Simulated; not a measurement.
# Cu2P2O7: relaxation, part 2 of 3

Aim: for Cu2P2O7, relax the crystal that later disordered cells are counted from.

DFT PBE, scalar-relativistic, plane waves, PAW.

## Step 3: Coarse relaxation

The input, input.yaml:

```yaml
crystal:
  lattice:
    - [3.4135, -4.059, 0.0]
    - [3.4135, 4.059, 0.0]
    - [-1.4784675265, 0.0, 4.3305784571]
  atoms:
    - { symbol: Cu, position: [0.6878, 0.3122, 0.5], spin: 0.72 }
    - { symbol: Cu, position: [0.3122, 0.6878, 0.5], spin: 0.72 }
    - { symbol: P, position: [0.1998, 0.1998, 0.9117] }
    - { symbol: P, position: [0.8002, 0.8002, 0.0883] }
    - { symbol: O, position: [0.0, 0.0, 0.0] }
    - { symbol: O, position: [0.0502, 0.3568, 0.7292] }
    - { symbol: O, position: [0.6432, 0.9498, 0.2708] }
    - { symbol: O, position: [0.9498, 0.6432, 0.2708] }
    - { symbol: O, position: [0.3568, 0.0502, 0.7292] }
    - { symbol: O, position: [0.3759, 0.3759, 0.2161], spin: 0.11 }
    - { symbol: O, position: [0.6241, 0.6241, 0.7839], spin: 0.11 }
basis:
  ecutwfc: 420
kpoints:
  mp_grid: { grid: [4, 4, 6] }
hamiltonian:
  xc: pbe
scf:
  occupations: { method: gaussian, width: 0.1 }
output:
  forces: true
  stress: true
  eigenvalues: true
  populations: true
magnetization:
  spin_polarized: true
relax:
  adjacent_minimum: "off"
  f_tol: 0.05
  max_steps: 80
  cell: { stress_tol: 0.5 }
```

Run with:

```sh
dft run input.yaml --threads 4 --pin off --max-ram 9216MiB --backend cpu --events-out ev --progress --plain --runs-dir out
```

The log of the run:

```text
Warning: RAYON_NUM_THREADS=4 ignored (pool sized by the plan → 4); use --threads N
Engine: dft, x86_64-unknown-linux-gnu
Pseudopotentials: kind: paw
Pseudopotential: Cu, paw, valence charge 19, recommended cutoff 420 eV (normal), Cu.paw
Pseudopotential: P, paw, valence charge 5, recommended cutoff 420 eV (normal), P.paw
Pseudopotential: O, paw, valence charge 6, recommended cutoff 420 eV (normal), O.paw
Functional definition: PBE
  parameter kappa = 0.804
  parameter beta = 0.06672455060314922
  exchange = pbe_x(kappa = kappa, mu = beta*pi^2/3)
  correlation = pbe_c(beta = beta)
Crystal: 11 atoms, lattice volume = 120.004 Å³
Basis set: ecut = 420 eV, 2355 PW (Γ), exchange–correlation on 72×72×64 points (8 copies of the dense FFT grid, shifted against one another)
Bands: 57, of which v1, the nominal top of the filled ones, is band 45 counted from 1 (44 counted from 0)
Symmetry: 4 space group operations
Space group: C2/m (ITA 12), of the structure as read, at distance tolerance 4.9e-5 Å
Magnetic group: BNS 12.58 (UNI 65), of the structure as read, at distance tolerance 4.9e-5 Å
k-points: 34 of 96
Non-local potential: Cu, projectors of the file, l = 0: 3, l = 1: 2, l = 2: 3, l = 3: 1
Non-local potential: P, projectors of the file, l = 0: 2, l = 1: 2, l = 2: 2
Non-local potential: O, projectors of the file, l = 0: 2, l = 1: 2, l = 2: 1
PAW form: soft (Blöchl's): semilocal exchange-correlation on the pseudo side does not see the compensation charge
PAW one-centre angular grid: Cu, 590 points (default); XC on 64 Gauss nodes
PAW one-centre angular grid: P, 110 points (default); XC on 64 Gauss nodes
PAW one-centre angular grid: O, 110 points (default); XC on 64 Gauss nodes
Initial density: superposition of atomic densities (chi_scale 0.1, normalization cell, long waves kept (reshape's long-wave potential 0.15 eV rms))
Starting moments: Σ|m| = 1.66 μB on 4 of 11 sites
Initial wavefunctions: pseudopotential atomic-orbital guess
Functional: x = pbe(κ = 0.804, μ = 0.2195149727645171), c = pbe(β = 0.06672455060314922)
SCF iter   1: F=—  HF=-18737.591084 eV  |F-HF|=—  |Δ(HF+E_count)|=         —  Δρ=9.99e-2 (↑4.79e-2 ↓9.99e-2)  dr2=2.12e1  dr2_m=1.44e0  M=0.738 μB ∫|m|=0.770 μB  β_m=0.30  ethr=3.10e-3  ⟨swp⟩=6.8  Hψ=17307  notcnv=0  defer=77
preconditioner: auto → Kerker (q_TF=auto, 2.601 Å⁻¹)  [metal: Δε(μ)=0.004 eV  Ē_g=15.916 eV  σ=0.100 eV  W_gap=0.02  n_scr=36 (ndim 8)  ℏωp=29.2 eV  f_vac=0.023  D(μ)=7.78/eV (n_scr^D=80)]
spin=Collinear: Kerker preconditioning applied to the charge; magnetization (m = ρ↑ − ρ↓) channel mixes plain (no charge-response kernel on spin).
SCF iter   2: F=—  HF=-18734.243763 eV  |F-HF|=—  |Δ(HF+E_count)|=    3.35e0  Δρ=3.82e-2 (↑3.46e-2 ↓3.82e-2)  dr2=5.33e0  dr2_m=1.44e-1  M=1.179 μB ∫|m|=1.220 μB  β_m=0.30  ethr=3.10e-3  ⟨swp⟩=3.0  Hψ=8343  notcnv=0  defer=344
SCF iter   3: F=—  HF=-18733.364779 eV  |F-HF|=—  |Δ(HF+E_count)|=   8.79e-1  Δρ=2.55e-2 (↑1.89e-2 ↓2.55e-2)  dr2=2.31e0  dr2_m=8.40e-2  M=1.226 μB ∫|m|=1.266 μB  β_m=0.30  ethr=3.10e-3  ⟨swp⟩=2.8  Hψ=6999  notcnv=0  defer=347
SCF iter   4: F=—  HF=-18733.122241 eV  |F-HF|=—  |Δ(HF+E_count)|=   2.43e-1  Δρ=1.59e-2 (↑1.13e-2 ↓1.59e-2)  dr2=5.38e-1  dr2_m=3.89e-2  M=1.371 μB ∫|m|=1.419 μB  β_m=1.00  ethr=2.57e-3  ⟨swp⟩=3.1  Hψ=6356  notcnv=0  defer=347
SCF iter   5: F=—  HF=-18733.206619 eV  |F-HF|=—  |Δ(HF+E_count)|=   8.44e-2  Δρ=1.58e-2 (↑5.93e-3 ↓1.58e-2)  dr2=2.10e-1  dr2_m=9.32e-2  M=1.625 μB ∫|m|=1.699 μB  β_m=1.00  ethr=5.97e-4  ⟨swp⟩=3.6  Hψ=7005  notcnv=0  defer=342
SCF iter   6: F=—  HF=-18733.196956 eV  |F-HF|=—  |Δ(HF+E_count)|=   9.66e-3  Δρ=7.74e-3 (↑3.91e-3 ↓7.74e-3)  dr2=1.03e-1  dr2_m=1.31e-2  M=1.753 μB ∫|m|=1.835 μB  β_m=1.00  ethr=2.33e-4  ⟨swp⟩=1.3  Hψ=3583  notcnv=0  defer=342
SCF iter   7: F=—  HF=-18733.215952 eV  |F-HF|=—  |Δ(HF+E_count)|=   1.90e-2  Δρ=7.30e-3 (↑3.41e-3 ↓7.30e-3)  dr2=7.86e-2  dr2_m=4.85e-3  M=1.754 μB ∫|m|=1.839 μB  β_m=0.30  ethr=1.14e-4  ⟨swp⟩=2.2  Hψ=5706  notcnv=0  defer=342
Mixer restart at iter 7: flushing history
spin-set hold released at iteration 7 (site moments contracting): the magnetisation degrees of freedom join the quasi-Newton model from the next iteration; the mixer history was flushed
SCF iter   8: F=—  HF=-18733.245512 eV  |F-HF|=—  |Δ(HF+E_count)|=   2.96e-2  Δρ=2.76e-3 (↑2.76e-3 ↓1.35e-3)  dr2=8.19e-3  dr2_m=2.57e-3  M=1.824 μB ∫|m|=1.913 μB  β_m=0.53  ethr=8.74e-5  ⟨swp⟩=2.0  Hψ=5068  notcnv=0  defer=344
SCF iter   9: F=—  HF=-18733.278787 eV  |F-HF|=—  |Δ(HF+E_count)|=   3.33e-2  Δρ=3.61e-3 (↑3.61e-3 ↓1.45e-3)  dr2=6.85e-3  dr2_m=6.00e-3  M=1.888 μB ∫|m|=1.982 μB  β_m=0.77  ethr=9.10e-6  ⟨swp⟩=2.0  Hψ=6774  notcnv=0  defer=344
SCF iter  10: F=—  HF=-18733.303947 eV  |F-HF|=—  |Δ(HF+E_count)|=   2.52e-2  Δρ=6.06e-3 (↑1.31e-3 ↓6.06e-3)  dr2=3.92e-2  dr2_m=6.79e-3  M=1.975 μB ∫|m|=2.086 μB  β_m=0.77  ethr=7.62e-6  ⟨swp⟩=2.1  Hψ=6804  notcnv=0  defer=344
SCF iter  11: F=—  HF=-18733.295486 eV  |F-HF|=—  |Δ(HF+E_count)|=   8.46e-3  Δρ=1.09e-3 (↑4.58e-4 ↓1.09e-3)  dr2=1.47e-3  dr2_m=4.38e-4  M=1.967 μB ∫|m|=2.077 μB  β_m=0.77  ethr=7.62e-6  ⟨swp⟩=2.0  Hψ=7292  notcnv=0  defer=349
SCF iter  12: F=—  HF=-18733.295315 eV  |F-HF|=—  |Δ(HF+E_count)|=   1.71e-4  Δρ=1.65e-4 (↑1.21e-4 ↓1.65e-4)  dr2=1.27e-4  dr2_m=7.67e-6  M=1.967 μB ∫|m|=2.079 μB  β_m=0.86  ethr=1.64e-6  ⟨swp⟩=2.1  Hψ=5369  notcnv=0  defer=350
SCF iter  13: F=—  HF=-18733.295356 eV  |F-HF|=—  |Δ(HF+E_count)|=   4.16e-5  Δρ=3.25e-4 (↑7.66e-5 ↓3.25e-4)  dr2=8.47e-5  dr2_m=3.72e-5  M=1.968 μB ∫|m|=2.080 μB  β_m=0.86  ethr=1.41e-7  ⟨swp⟩=2.1  Hψ=5968  notcnv=0  defer=350
SCF iter  14: F=—  HF=-18733.295358 eV  |F-HF|=—  |Δ(HF+E_count)|=   1.49e-6  Δρ=5.07e-5 (↑4.07e-5 ↓5.07e-5)  dr2=1.65e-5  dr2_m=7.00e-7  M=1.967 μB ∫|m|=2.079 μB  β_m=0.91  ethr=9.41e-8  ⟨swp⟩=2.1  Hψ=5159  notcnv=0  defer=350
SCF iter  15: F=—  HF=-18733.295360 eV  |F-HF|=—  |Δ(HF+E_count)|=   1.96e-6  Δρ=2.88e-5 (↑2.64e-5 ↓2.88e-5)  dr2=4.37e-6  dr2_m=9.82e-8  M=1.967 μB ∫|m|=2.080 μB  β_m=0.93  ethr=1.84e-8  ⟨swp⟩=2.0  Hψ=5504  notcnv=0  defer=350
SCF iter  16: F=—  HF=-18733.295360 eV  |F-HF|=—  |Δ(HF+E_count)|=   5.80e-9  Δρ=2.29e-5 (↑1.28e-5 ↓2.29e-5)  dr2=1.38e-6  dr2_m=6.53e-8  M=1.967 μB ∫|m|=2.080 μB  β_m=0.84  ethr=4.85e-9  ⟨swp⟩=2.0  Hψ=5957  notcnv=0  defer=350
SCF iter  17: F=—  HF=-18733.295360 eV  |F-HF|=—  |Δ(HF+E_count)|=   2.71e-7  Δρ=1.06e-5 (↑4.03e-6 ↓1.06e-5)  dr2=1.70e-7  dr2_m=3.54e-8  M=1.967 μB ∫|m|=2.080 μB  β_m=0.92  ethr=1.53e-9  ⟨swp⟩=2.0  Hψ=5647  notcnv=0  defer=350
SCF iter  18: F=-18733.295360 eV  HF=-18733.295360 eV  |F-HF|=1.36e-8  |Δ(HF+E_count)|=   7.13e-9  Δρ=2.73e-6 (↑2.01e-6 ↓2.73e-6)  dr2=2.50e-8  dr2_m=1.08e-9  M=1.967 μB ∫|m|=2.080 μB  ethr=1.11e-10  ⟨swp⟩=14.2  Hψ=18810  notcnv=0
SCF 1 converged in 18 iterations: F = -18733.295360 eV  dr2 = 2.50e-8
relax step   1: F+E_penalty+E_count = -18733.29535956 eV  Δ(F+E_penalty+E_count) = +0.000e0 eV  max|allowed force component| = 1.500e0 eV/Å  Δτ_max = 0.0000 Å  P = +10.855 GPa  Ω = 120.004 Å³  (18 SCF iters, dr2 threshold 1.00e-7 eV, accepted)
[... from here on, the SCF cycles and remarks between the steps are left out ...]
relax step   2: F+E_penalty+E_count = -18733.48039924 eV  Δ(F+E_penalty+E_count) = -1.850e-1 eV  max|allowed force component| = 9.140e-1 eV/Å  Δτ_max = 0.0204 Å  P = +5.087 GPa  Ω = 123.904 Å³  energy of the carried Pulay correction = -1.753e-2 eV  (10 SCF iters, dr2 threshold 1.10e-6 eV, accepted)
relax step   3: F+E_penalty+E_count = -18733.55617171 eV  Δ(F+E_penalty+E_count) = -7.577e-2 eV  max|allowed force component| = 2.699e-1 eV/Å  Δτ_max = 0.0117 Å  P = +0.217 GPa  Ω = 126.843 Å³  energy of the carried Pulay correction = -3.038e-2 eV  (11 SCF iters, dr2 threshold 1.10e-6 eV, accepted)
relax step   4: F+E_penalty+E_count = -18733.55906259 eV  Δ(F+E_penalty+E_count) = -2.891e-3 eV  max|allowed force component| = 9.585e-2 eV/Å  Δτ_max = 0.0173 Å  P = +0.279 GPa  Ω = 127.032 Å³  energy of the carried Pulay correction = -3.120e-2 eV  (7 SCF iters, dr2 threshold 1.10e-6 eV, accepted)
relax step   5: F+E_penalty+E_count = -18733.56029717 eV  Δ(F+E_penalty+E_count) = -1.235e-3 eV  max|allowed force component| = 3.743e-2 eV/Å  Δτ_max = 0.0070 Å  P = -0.012 GPa  Ω = 127.121 Å³  energy of the carried Pulay correction = -3.158e-2 eV  (6 SCF iters, dr2 threshold 5.74e-7 eV, accepted)
relax step   6: F+E_penalty+E_count = -18733.61116631 eV  Δ(F+E_penalty+E_count) = -5.087e-2 eV  max|allowed force component| = 3.340e-2 eV/Å  Δτ_max = 0.0000 Å  P = +0.636 GPa  Ω = 127.121 Å³  stress off target by 1.14e0 GPa  SCF on the basis re-selected at this cell (its energy is not comparable with the rows above)  (7 SCF iters)
relax step   7: F+E_penalty+E_count = -18733.60990871 eV  Δ(F+E_penalty+E_count) = +1.258e-3 eV  max|allowed force component| = 9.438e-2 eV/Å  Δτ_max = 0.0189 Å  P = +0.140 GPa  Ω = 128.728 Å³  energy of the carried Pulay correction = -7.336e-3 eV  (8 SCF iters, dr2 threshold 1.10e-6 eV, accepted)
relax step   8: F+E_penalty+E_count = -18733.60847310 eV  Δ(F+E_penalty+E_count) = +1.436e-3 eV  max|allowed force component| = 3.837e-2 eV/Å  Δτ_max = 0.0069 Å  P = +0.039 GPa  Ω = 129.099 Å³  energy of the carried Pulay correction = -9.116e-3 eV  (7 SCF iters, dr2 threshold 5.57e-7 eV, accepted)
relax step   9: F+E_penalty+E_count = -18733.61826318 eV  Δ(F+E_penalty+E_count) = -9.790e-3 eV  max|allowed force component| = 3.775e-2 eV/Å  Δτ_max = 0.0000 Å  P = +0.083 GPa  Ω = 129.099 Å³  stress off target by 1.60e-1 GPa  SCF on the basis re-selected at this cell (its energy is not comparable with the rows above)  (6 SCF iters)
basis re-selected at this cell: Δ(F+E_penalty+E_count) = -9.790e-3 eV, ΔP = +0.044 GPa vs the last step (what re-selecting the basis moved, of the pressure what is left beyond the Pulay correction that the steps carried, after the strain that the cell walked since its last selection, with what the two solves' SCF thresholds leave and, on support functions, any second-order correction that the steps lacked; it is no measure of the basis error at this ecutwfc). This SCF's stress stands 1.60e-1 GPa from its target on what of the cell is left free (relax.cell.stress_tol is 5.00e-1 GPa) and its largest allowed force component is 3.77e-2 eV/Å (relax.f_tol is 5.00e-2 eV/Å): within both
SCF converged after 6 iterations
Magnetization: 1.9226 μB (45.9613 up, 44.0387 down)
Absolute magnetization: 2.0162 μB (∫|ρ↑−ρ↓|, with the PAW one-centre terms)
Spin contamination: 0.0032 ħ² per cell (⟨S²⟩ above its minimum at these occupations)
Per-site moments (μB) at R_I (Å): [(0.6350625834333535, 0.7955745271259856), (0.6350625834333539, 0.7955745271259856), (0.0037293011755575862, 0.6289351080261089), (0.0037293011755574522, 0.6289351080261091), (0.0010539122864597502, 0.658382526415927), (0.06949122752070395, 0.6289351080261089), (0.06949122752070397, 0.6289351080261091), (0.06949122752070394, 0.6289351080261091), (0.06949122752070398, 0.6289351080261089), (0.10648399534630587, 0.6453036007546104), (0.10648399534630593, 0.6453036007546106)]
Free energy (F): -18733.618263 eV
Harris-Foulkes:  -18733.618263 eV  (|F-HF|=3.06e-9)
Internal energy: -18733.613916 eV  (E = F + TS)
E sigma→0 (E₀):  -18733.616090 eV
Entropy (-TS):   -0.004347 eV (-0.395 meV/atom)
Fermi energy:    6.216407 eV
--- Per-component energies (eV) ---
  E_band       = -1221.108213
  E_kinetic    = 1984.476012
  E_local      = -14393.681862  (includes V_loc(G=0)·N_el)
  E_nonlocal   = 1179.754636
  E_hartree    = 6092.446703
  E_xc         = -817.168235
  E_vxc        = -1009.664603  (∫ρ·V_xc dr)
  E_paw        = -5571.887248  (= ΣΔE_a)
  E_vpaw       = -1166.907415  (= ΣTr[D̂ρ^β])
  E_aug_tail   = 0.018356  (compensation charges beyond the density's cutoff)
  E_ewald      = -7207.572279
  E_smearing   = -0.004347  (= −TS)
  E_closure    = -0.000000  (closes the sum)
  Σ components = -18733.618263   (vs F -18733.618263, Δ=0.00e0)
--- Forces (eV/Å), atoms counted from 1 ---
  atom   1  Cu     0.00000000    -0.00914551     0.00000000
  atom   2  Cu     0.00000000     0.00914551    -0.00000000
  atom   3  P     -0.03774756     0.00000000     0.00202450
  atom   4  P      0.03774756    -0.00000000    -0.00202450
  atom   5  O      0.00000000     0.00000000     0.00000000
  atom   6  O      0.01353045     0.00554292     0.00645063
  atom   7  O     -0.01353045     0.00554292    -0.00645063
  atom   8  O     -0.01353045    -0.00554292    -0.00645063
  atom   9  O      0.01353045    -0.00554292     0.00645063
  atom  10  O      0.00670911    -0.00000000     0.01156161
  atom  11  O     -0.00670911     0.00000000    -0.01156161
  max |Σ_I F_I| component: 1.73e-18 eV/Å
--- Stress (GPa, compression-positive) ---
        0.059554      -0.000000      -0.026127
       -0.000000       0.160407      -0.000000
       -0.026103      -0.000000       0.029342
  P = ⅓ Tr σ = 0.0831 GPa (0.831 kbar)
--- Band table (eV; the first three rows and the last of 68) ---
  k-point 0 ↑: bands = ["-106.2710", "-106.2709", "-64.0421", "-64.0393", "-64.0248", "-64.0245", "-62.8157", "-62.8156", "-15.9111", "-14.5041", "-13.5644", "-12.7508", "-12.6501", "-12.5624", "-12.4679", "-5.1374", "-3.0225", "-1.4646", "-0.7626", "-0.5850", "-0.2338", "0.2065", "1.0316", "1.4323", "1.6017", "1.8105", "2.2055", "2.5866", "2.7403", "3.0641", "3.0801", "3.2607", "3.2806", "4.1353", "4.1723", "4.2473", "4.2872", "4.5910", "4.5941", "4.6127", "4.7365", "4.7443", "5.0036", "5.0989", "5.3732", "5.6918", "9.8852", "13.1701", "13.1906", "13.4980", "13.8919", "14.2150", "15.7529", "15.9352", "15.9579", "16.7818", "17.0659"]
[... 3 lines left out ...]
--- Relaxed structure (7 steps of the walk, 7 accepted, 2 SCFs on fresh bases) ---
  F+E_penalty+E_count = -18733.61826318 eV   max|allowed force component| = 3.775e-2 eV/Å   (the final SCF, on the basis selected at the relaxed cell)
  cell:  # Å, volume = 129.0989 Å³
    - [3.597667726588375, -4.1116232955984024, -0.06885047868279763]
    - [3.597667726588375, 4.1116232955984024, -0.06885047868279763]
    - [-1.6455829221159337, 0.0, 4.39522468267404]
  atoms:
    - { symbol: Cu, position: [0.6877624788072463, 0.31223752119275355, 0.5] }
    - { symbol: Cu, position: [0.31223752119275355, 0.6877624788072463, 0.5] }
    - { symbol: P, position: [0.19342787873587852, 0.19342787873587852, 0.9102305617805941] }
    - { symbol: P, position: [0.8065721212641216, 0.8065721212641216, 0.08976943821940553] }
    - { symbol: O, position: [1.0118883230741544e-19, 5.262325760314417e-20, -1.820797564828279e-20] }
    - { symbol: O, position: [0.04107714715644245, 0.35023333365440446, 0.7321158142939606] }
    - { symbol: O, position: [0.6497666663455953, 0.9589228528435573, 0.2678841857060391] }
    - { symbol: O, position: [0.9589228528435573, 0.6497666663455953, 0.2678841857060391] }
    - { symbol: O, position: [0.35023333365440446, 0.04107714715644245, 0.7321158142939606] }
    - { symbol: O, position: [0.3755945080310758, 0.3755945080310758, 0.22214426912706095] }
    - { symbol: O, position: [0.6244054919689241, 0.6244054919689241, 0.7778557308729389] }
--- Löwdin populations: 11 sites ---
  site symbol       q [e]    m [muB]
     0     Cu     17.7990     0.5832
     1     Cu     17.7990     0.5832
     2      P      2.8161     0.0013
     3      P      2.8161     0.0013
     4      O      6.7682     0.0015
     5      O      6.8371     0.1054
     6      O      6.8371     0.1054
     7      O      6.8371     0.1054
     8      O      6.8371     0.1054
     9      O      6.8404     0.1526
    10      O      6.8404     0.1526
  spilling = 0.010803 (of n_electrons = 90.000000)
```

Wall time 40 s (4 threads of Intel Xeon 6975P-C (Granite Rapids), shared host); peak memory 0.79 GiB.

Step by step:

| step | E - E(step 1) (eV/cell) | largest force component (eV/Å) | pressure (GPa) | volume (Å³) |
| --- | --- | --- | --- | --- |
| 1 | 0.0000 | 1.4997 | 10.86 | 120.00 |
| 2 | -0.1850 | 0.9140 | 5.09 | 123.90 |
| 3 | -0.2608 | 0.2699 | 0.22 | 126.84 |
| 4 | -0.2637 | 0.0959 | 0.28 | 127.03 |
| 5 | -0.2649 | 0.0374 | -0.01 | 127.12 |
| 6 | -0.3158 | 0.0334 | 0.64 | 127.12 |
| 7 | -0.3145 | 0.0944 | 0.14 | 128.73 |
| 8 | -0.3131 | 0.0384 | 0.04 | 129.10 |
| 9 | -0.3229 | 0.0377 | 0.08 | 129.10 |

Step 1 is the start. Steps 6, 9 each repeat the geometry before them on a plane-wave basis chosen anew, so the energy can jump there without any move.

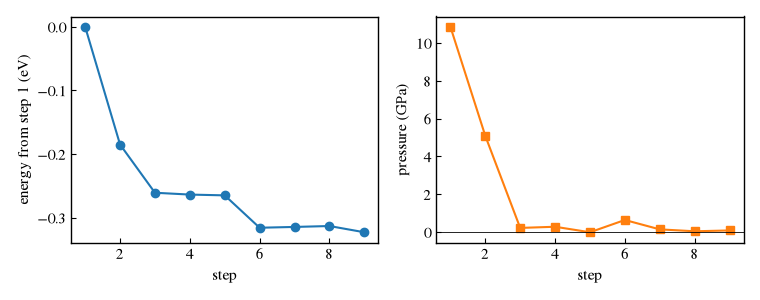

Energy and pressure along the relaxation.

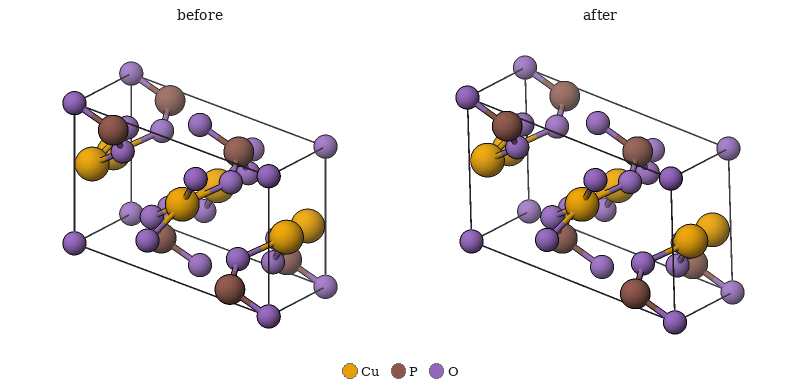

The structure before (left) and after (right) the relaxation, drawn at the same scale.

Lengths and angles in the start's conventional setting:

|  | before | after | change |
| --- | --- | --- | --- |
| a (Å) | 6.827 | 7.197 | +5.4 % |
| b (Å) | 8.118 | 8.223 | +1.3 % |
| c (Å) | 4.576 | 4.693 | +2.6 % |
| β (°) | 108.85 | 111.62 | +2.5 % |
| volume (Å³/atom) | 10.91 | 11.74 | +7.6 % |
| shortest distance (Å) | 1.503 | 1.525 | +1.4 % |
| space group (0.01 Å) | C2/m | C2/m | same |

Forces and stress were held to the start's 4 operations: a distortion of lower symmetry was not tested.

Site by site:

```csv
atom,moment in the atom's sphere (μB),Löwdin electrons
Cu1,0.64,17.80
Cu2,0.64,17.80
P3,0.00,2.82
P4,0.00,2.82
O5,0.00,6.77
O6,0.07,6.84
O7,0.07,6.84
O8,0.07,6.84
O9,0.07,6.84
O10,0.11,6.84
O11,0.11,6.84
```

The Löwdin counts miss 0.97 of the 90 electrons, which the atomic orbitals do not span, so they are no charges.

(Part 2 of 3 ends here.)
